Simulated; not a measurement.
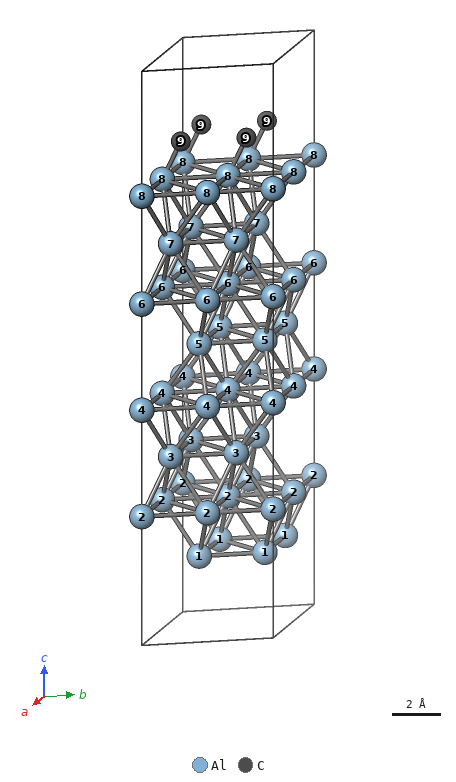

*The structure as given in the input (ball-and-stick view of the 2 × 2 repeat of the cell, with the vacuum cut short, seen slightly off an axis; atoms are numbered from 1 in the order of the input). An atom can appear more than once, as a periodic image.*

# Geometry relaxation, with input and output: Al$_{8}$C (part 1 of 2)

Al$_{8}$C (slab, 9 atoms in the cell), computed with DFT LDA, scalar-relativistic, plane waves, PAW, PAW set soft_1, no spin polarisation.

The structure derives from a Materials Project entry. The input holds or restrains some coordinates. Forces given for the steps count only the free coordinates. Figures and captions count atoms from 1; the log counts them from 0 in places.

The input
```yaml
crystal:
  lattice:
    - [2.8143536328, 0.0, 0.0]
    - [-1.4071768164, 2.4373017412, 0.0]
    - [0.0, 0.0, 31.7377649136]
  atoms:
    - { symbol: Al, position: [0.3333333333, 0.6666666667, 0.1260328196] }
    - { symbol: Al, position: [0.0, 0.0, 0.1988768788] }
    - { symbol: Al, position: [0.6666666667, 0.3333333333, 0.2717209379] }
    - { symbol: Al, position: [0.0, 0.0, 0.3445649971] }
    - { symbol: Al, position: [0.3333333333, 0.6666666667, 0.4167133937] }
    - { symbol: Al, position: [0.0, 0.0, 0.4899430415] }
    - { symbol: Al, position: [0.6666666667, 0.3333333333, 0.5631201539] }
    - { symbol: Al, position: [0.0, 0.0, 0.6376556436] }
    - { symbol: C, position: [0.1666666667, 0.3333333333, 0.6917863751] }
basis:
  ecutwfc: 420
kpoints:
  mp_grid: { grid: [12, 12, 1] }
hamiltonian:
  xc: lda
  pseudopotentials: { kind: paw, paw: { folder: soft_1 } }
scf:
  occupations: { method: gaussian, width: 0.1 }
output:
  forces: true
  eigenvalues: true
relax:
  adjacent_minimum: "off"
  f_tol: 0.025
  max_steps: 16
  constraints: [{ sites: [0, 1, 2, 3, 4, 5, 6, 7] }, { sites: [8], fix: xy }]
efield:
  axis: 3
  dipole_correction: true
  ramp_width: 0.04
```

Hardware: 1 thread of Arm Neoverse V1, 24 GiB of memory available, shared host.

Launch command:
```bash
dft run input.yaml --threads 1 --pin off --max-ram 3072MiB --backend cpu --events-out ev --progress --plain --runs-dir out
```

Output
```
Warning: [file] the record states the generating functional pbe (its physics header spells it `PBE`), which answers neither for hamiltonian.xc's functional nor for the lda family's — results may be inconsistent (PPs are generated against a specific XC)
Warning: [file] the record states the generating functional pbe (its physics header spells it `PBE`), which answers neither for hamiltonian.xc's functional nor for the lda family's — results may be inconsistent (PPs are generated against a specific XC)
Engine: dft, aarch64-unknown-linux-gnu
Pseudopotentials: kind: paw
Pseudopotential: Al, paw, valence charge 3, recommended cutoff 420 eV (normal), [file]
Pseudopotential: C, paw, valence charge 4, recommended cutoff 420 eV (normal), [file]
Functional definition: SPW92
  exchange = slater_x
  correlation = pw_c
Crystal: 9 atoms, lattice volume = 217.703 Å³
Basis set: ecut = 420 eV, 4283 PW (Γ)
Bands: 23, of which v1, the nominal top of the filled ones, is band 14 counted from 1 (13 counted from 0)
Symmetry: 2 space group operations
Space group: Cm (ITA 8), of the structure as read, at distance tolerance 6.0e-5 Å
k-points: 43 of 144 (time reversal used)
Non-local potential: Al, projectors of the file, l = 0: 2, l = 1: 2, l = 2: 1
Non-local potential: C, projectors of the file, l = 0: 2, l = 1: 2, l = 2: 1
PAW form: soft (Blöchl's): semilocal exchange-correlation on the pseudo side does not see the compensation charge
PAW frozen core: Al, regenerated for the run's functional, and the local potential with it (the file was generated under x = pbe(κ = 0.804, μ = 0.2195149727645171), c = pbe(β = 0.06672455060314922))
PAW frozen core: C, regenerated for the run's functional, and the local potential with it (the file was generated under x = pbe(κ = 0.804, μ = 0.2195149727645171), c = pbe(β = 0.06672455060314922))
PAW one-centre angular grid: Al, 110 points (default); XC on 64 Gauss nodes
PAW one-centre angular grid: C, 110 points (default); XC on 64 Gauss nodes
Initial density: superposition of atomic densities (neutral atoms: chi_scale 0, normalization atom)
Initial wavefunctions: pseudopotential atomic-orbital guess
Functional: x = slater, c = lda
SCF iter   1: F=—  HF=-4341.353095 eV  |F-HF|=—  |Δ(HF+E_count)|=         —  Δρ=2.96e-2  dr2=2.09e1  ethr=3.10e-3  p=-0.000 e·Å  D=-2.43e-8 V/Å  ΔV_dip=0.00 eV  dr2_dipole=3.18e1  V_vac-E_F(+/−)=7.47/7.47 eV  ⟨swp⟩=9.2  Hψ=6839  notcnv=0  defer=6
efield: sawtooth ramp at fractional position 0.8889 (placed from the atoms, in the widest stretch of the axis that holds none; the zero of the levels goes with the place), width 0.0400; the density the first Hamiltonian is built on has a dipole p = -0.000 e·Å; the dipole correction subtracts the counter field D = -2.43e-8 V/Å, which shifts the + side's vacuum level by +0.00 eV against the − side's; the planar-averaged density in the ramp window peaks in size at 1.4e-7 e/Å³
preconditioner: auto → LDOS  [metal: Δε(μ)=0.009 eV  Ē_g=7.185 eV  σ=0.100 eV  W_gap=0.05  n_scr=18 (ndim 8)  ℏωp=13.3 eV  f_vac=0.299  D(μ)=3.91/eV (n_scr^D=18)  β→1.0]
SCF iter   2: F=—  HF=-4340.550768 eV  |F-HF|=—  |Δ(HF+E_count)|=   8.02e-1  Δρ=1.59e-2  dr2=8.57e0  ethr=3.10e-3  p=-0.210 e·Å  D=-1.74e-1 V/Å  ΔV_dip=5.53 eV  dr2_dipole=1.42e1  V_vac-E_F(+/−)=7.95/2.42 eV  ⟨swp⟩=4.3  Hψ=2569  notcnv=0  defer=109
SCF iter   3: F=—  HF=-4340.237239 eV  |F-HF|=—  |Δ(HF+E_count)|=   3.14e-1  Δρ=2.92e-3  dr2=1.22e-1  ethr=3.10e-3  p=-0.110 e·Å  D=-9.14e-2 V/Å  ΔV_dip=2.90 eV  dr2_dipole=1.33e-1  V_vac-E_F(+/−)=7.58/4.68 eV  ⟨swp⟩=3.7  Hψ=1924  notcnv=0  defer=116
SCF iter   4: F=—  HF=-4340.223609 eV  |F-HF|=—  |Δ(HF+E_count)|=   1.36e-2  Δρ=6.05e-4  dr2=1.46e-2  ethr=4.37e-4  p=-0.122 e·Å  D=-1.01e-1 V/Å  ΔV_dip=3.22 eV  dr2_dipole=1.32e-2  V_vac-E_F(+/−)=7.58/4.36 eV  ⟨swp⟩=2.5  Hψ=1716  notcnv=0  defer=115
SCF iter   5: F=—  HF=-4340.223712 eV  |F-HF|=—  |Δ(HF+E_count)|=   1.03e-4  Δρ=2.31e-4  dr2=3.29e-4  ethr=5.22e-5  p=-0.123 e·Å  D=-1.02e-1 V/Å  ΔV_dip=3.24 eV  dr2_dipole=1.44e-4  V_vac-E_F(+/−)=7.55/4.31 eV  ⟨swp⟩=1.3  Hψ=1070  notcnv=0  defer=115
SCF iter   6: F=—  HF=-4340.223782 eV  |F-HF|=—  |Δ(HF+E_count)|=   6.97e-5  Δρ=7.94e-5  dr2=9.22e-5  ethr=1.17e-6  p=-0.123 e·Å  D=-1.02e-1 V/Å  ΔV_dip=3.23 eV  dr2_dipole=7.92e-9  V_vac-E_F(+/−)=7.54/4.31 eV  ⟨swp⟩=2.5  Hψ=1506  notcnv=0  defer=115
SCF iter   7: F=-4340.223749 eV  HF=-4340.223774 eV  |F-HF|=2.55e-5  |Δ(HF+E_count)|=   7.70e-6  Δρ=1.97e-5  dr2=1.39e-5  ethr=5.58e-8  p=-0.122 e·Å  D=-1.02e-1 V/Å  ΔV_dip=3.22 eV  dr2_dipole=1.27e-5  V_vac-E_F(+/−)=7.54/4.32 eV  ⟨swp⟩=17.8  Hψ=7378  notcnv=0
SCF 1 converged in 7 iterations: F = -4340.223749 eV  dr2 = 1.39e-5
  greatest PAW one-centre occupation: 0.743 electrons in one spin orbital (limit 2), on the C atom at site 8 (counted from 0), in its partial waves of l = 0
relax step   1: F+E_penalty+E_count = -4340.22374878 eV  Δ(F+E_penalty+E_count) = +0.000e0 eV  max|allowed force component| = 2.901e-1 eV/Å  Δτ_max = 0.0000 Å  (7 SCF iters, dr2 threshold 1.56e-5 eV, accepted)
Initial density: handed on by an earlier stage of this run
Initial wavefunctions: those handed on with the density
iter 1 solved again at ethr=2.09e-4 eV; its pass at ethr=3.10e-3 eV (dr2=5.85e-2 eV) is discarded
SCF iter   1: F=—  HF=-4340.227023 eV  |F-HF|=—  |Δ(HF+E_count)|=         —  Δρ=1.11e-3  dr2=5.82e-2  ethr=2.09e-4  p=-0.122 e·Å  D=-1.02e-1 V/Å  ΔV_dip=3.22 eV  dr2_dipole=5.57e-2  V_vac-E_F(+/−)=7.53/4.31 eV  ⟨swp⟩=1.0  Hψ=3011  notcnv=0  defer=8
efield: sawtooth ramp at fractional position 0.8889 (handed on by an earlier solve), width 0.0400; the density the first Hamiltonian is built on has a dipole p = -0.122 e·Å; the dipole correction subtracts the counter field D = -1.02e-1 V/Å, which shifts the + side's vacuum level by +3.22 eV against the − side's; the planar-averaged density in the ramp window peaks in size at 2.7e-6 e/Å³
preconditioner: auto → LDOS  [metal: Δε(μ)=0.055 eV  Ē_g=7.047 eV  σ=0.100 eV  W_gap=0.30  n_scr=18 (ndim 8)  ℏωp=13.3 eV  f_vac=0.306  D(μ)=4.29/eV (n_scr^D=18)  β→1.0]
SCF iter   2: F=—  HF=-4340.226374 eV  |F-HF|=—  |Δ(HF+E_count)|=   6.48e-4  Δρ=2.41e-4  dr2=1.46e-3  ethr=2.08e-4  p=-0.121 e·Å  D=-1.01e-1 V/Å  ΔV_dip=3.20 eV  dr2_dipole=1.29e-3  V_vac-E_F(+/−)=7.52/4.32 eV  ⟨swp⟩=1.1  Hψ=877  notcnv=0  defer=8
SCF iter   3: F=—  HF=-4340.226380 eV  |F-HF|=—  |Δ(HF+E_count)|=   5.69e-6  Δρ=8.19e-5  dr2=1.37e-4  ethr=5.21e-6  p=-0.121 e·Å  D=-1.01e-1 V/Å  ΔV_dip=3.20 eV  dr2_dipole=9.98e-5  V_vac-E_F(+/−)=7.52/4.32 eV  ⟨swp⟩=2.1  Hψ=1187  notcnv=0  defer=8
iter 4 did not close the SCF: its close was put off until two iterations running show no level that it waits for move by more than its bar (scf_convergence_deferred on its scf_iter line)
SCF iter   4: F=-4340.226370 eV  HF=-4340.226373 eV  |F-HF|=3.40e-6  |Δ(HF+E_count)|=   6.81e-6  Δρ=2.24e-5  dr2=3.66e-6  ethr=1.88e-8  p=-0.122 e·Å  D=-1.01e-1 V/Å  ΔV_dip=3.21 eV  dr2_dipole=8.27e-7  V_vac-E_F(+/−)=7.52/4.32 eV  ⟨swp⟩=11.1  Hψ=6529  notcnv=0
SCF iter   5: F=-4340.226373 eV  HF=-4340.226374 eV  |F-HF|=2.83e-7  |Δ(HF+E_count)|=   4.24e-7  Δρ=6.60e-6  dr2=3.06e-7  ethr=1.31e-8  p=-0.122 e·Å  D=-1.01e-1 V/Å  ΔV_dip=3.21 eV  dr2_dipole=8.81e-8  V_vac-E_F(+/−)=7.52/4.32 eV  ⟨swp⟩=4.1  Hψ=3606  notcnv=0
SCF 2 converged in 5 iterations: F = -4340.226373 eV  dr2 = 3.06e-7
relax step   2: F+E_penalty+E_count = -4340.22637342 eV  Δ(F+E_penalty+E_count) = -2.625e-3 eV  max|allowed force component| = 1.671e-1 eV/Å  Δτ_max = 0.0114 Å  (5 SCF iters, dr2 threshold 5.26e-6 eV, accepted)
iter 1 solved again at ethr=3.68e-4 eV; its pass at ethr=3.10e-3 eV (dr2=1.03e-1 eV) is discarded
SCF iter   1: F=—  HF=-4340.228937 eV  |F-HF|=—  |Δ(HF+E_count)|=         —  Δρ=1.50e-3  dr2=1.02e-1  ethr=3.68e-4  p=-0.122 e·Å  D=-1.01e-1 V/Å  ΔV_dip=3.21 eV  dr2_dipole=9.75e-2  V_vac-E_F(+/−)=7.51/4.30 eV  ⟨swp⟩=1.0  Hψ=3012  notcnv=0  defer=20
efield: sawtooth ramp at fractional position 0.8889 (handed on by an earlier solve), width 0.0400; the density the first Hamiltonian is built on has a dipole p = -0.122 e·Å; the dipole correction subtracts the counter field D = -1.01e-1 V/Å, which shifts the + side's vacuum level by +3.21 eV against the − side's; the planar-averaged density in the ramp window peaks in size at 2.6e-6 e/Å³
preconditioner: auto → LDOS  [metal: Δε(μ)=0.052 eV  Ē_g=7.042 eV  σ=0.100 eV  W_gap=0.28  n_scr=18 (ndim 8)  ℏωp=13.3 eV  f_vac=0.306  D(μ)=4.29/eV (n_scr^D=18)  β→1.0]
SCF iter   2: F=—  HF=-4340.227754 eV  |F-HF|=—  |Δ(HF+E_count)|=   1.18e-3  Δρ=3.11e-4  dr2=2.08e-3  ethr=3.66e-4  p=-0.120 e·Å  D=-1.00e-1 V/Å  ΔV_dip=3.18 eV  dr2_dipole=1.88e-3  V_vac-E_F(+/−)=7.50/4.32 eV  ⟨swp⟩=1.1  Hψ=877  notcnv=0  defer=20
SCF iter   3: F=—  HF=-4340.227712 eV  |F-HF|=—  |Δ(HF+E_count)|=   4.24e-5  Δρ=1.09e-4  dr2=2.55e-4  ethr=7.43e-6  p=-0.121 e·Å  D=-1.00e-1 V/Å  ΔV_dip=3.18 eV  dr2_dipole=1.90e-4  V_vac-E_F(+/−)=7.50/4.32 eV  ⟨swp⟩=2.0  Hψ=1220  notcnv=0  defer=20
SCF iter   4: F=—  HF=-4340.227731 eV  |F-HF|=—  |Δ(HF+E_count)|=   1.94e-5  Δρ=3.28e-5  dr2=8.43e-6  ethr=9.10e-7  p=-0.121 e·Å  D=-1.00e-1 V/Å  ΔV_dip=3.19 eV  dr2_dipole=2.11e-6  V_vac-E_F(+/−)=7.50/4.32 eV  ⟨swp⟩=1.7  Hψ=1125  notcnv=0  defer=20
SCF iter   5: F=-4340.227732 eV  HF=-4340.227732 eV  |F-HF|=4.68e-7  |Δ(HF+E_count)|=   6.29e-7  Δρ=7.42e-6  dr2=4.59e-7  ethr=6.24e-9  p=-0.121 e·Å  D=-1.01e-1 V/Å  ΔV_dip=3.19 eV  dr2_dipole=1.72e-7  V_vac-E_F(+/−)=7.51/4.32 eV  ⟨swp⟩=12.3  Hψ=5958  notcnv=0
SCF 3 converged in 5 iterations: F = -4340.227732 eV  dr2 = 4.59e-7
  greatest PAW one-centre occupation: 0.744 electrons in one spin orbital (limit 2), on the C atom at site 8 (counted from 0), in its partial waves of l = 0
relax step   3: F+E_penalty+E_count = -4340.22773159 eV  Δ(F+E_penalty+E_count) = -1.358e-3 eV  max|allowed force component| = 6.885e-3 eV/Å  Δτ_max = 0.0158 Å  (5 SCF iters, dr2 threshold 1.75e-6 eV, accepted)
iter 1 solved again at ethr=1.67e-9 eV; its pass at ethr=3.10e-3 eV (dr2=4.67e-7 eV) is discarded
SCF iter   1: F=—  HF=-4340.227732 eV  |F-HF|=—  |Δ(HF+E_count)|=         —  Δρ=7.42e-6  dr2=4.60e-7  ethr=1.67e-9  p=-0.121 e·Å  D=-1.01e-1 V/Å  ΔV_dip=3.19 eV  dr2_dipole=1.73e-7  V_vac-E_F(+/−)=7.51/4.32 eV  ⟨swp⟩=1.0  Hψ=3010  notcnv=0
efield: sawtooth ramp at fractional position 0.8889 (handed on by an earlier solve), width 0.0400; the density the first Hamiltonian is built on has a dipole p = -0.121 e·Å; the dipole correction subtracts the counter field D = -1.01e-1 V/Å, which shifts the + side's vacuum level by +3.19 eV against the − side's; the planar-averaged density in the ramp window peaks in size at 2.5e-6 e/Å³
preconditioner: auto → LDOS  [metal: Δε(μ)=0.052 eV  Ē_g=7.043 eV  σ=0.100 eV  W_gap=0.28  n_scr=18 (ndim 8)  ℏωp=13.3 eV  f_vac=0.306  D(μ)=4.33/eV (n_scr^D=18)  β→1.0]
SCF iter   2: F=-4340.227732 eV  HF=-4340.227732 eV  |F-HF|=5.32e-8  |Δ(HF+E_count)|=   4.34e-8  Δρ=3.33e-6  dr2=6.04e-8  ethr=3.57e-10  p=-0.121 e·Å  D=-1.01e-1 V/Å  ΔV_dip=3.19 eV  dr2_dipole=1.75e-8  V_vac-E_F(+/−)=7.51/4.32 eV  ⟨swp⟩=4.4  Hψ=4145  notcnv=0
SCF 4 converged in 2 iterations: F = -4340.227732 eV  dr2 = 6.04e-8
relax step   4: F+E_penalty+E_count = -4340.22773205 eV  Δ(F+E_penalty+E_count) = -4.588e-7 eV  max|allowed force component| = 6.713e-3 eV/Å  Δτ_max = 0.0000 Å  (2 SCF iters, accepted)
```

Run time: the LDA relaxation behind this (9 atoms in its input) took 89 s (wall time) on one thread of Arm Neoverse V1. The machine was shared, so the time is rough. The program was a development build.
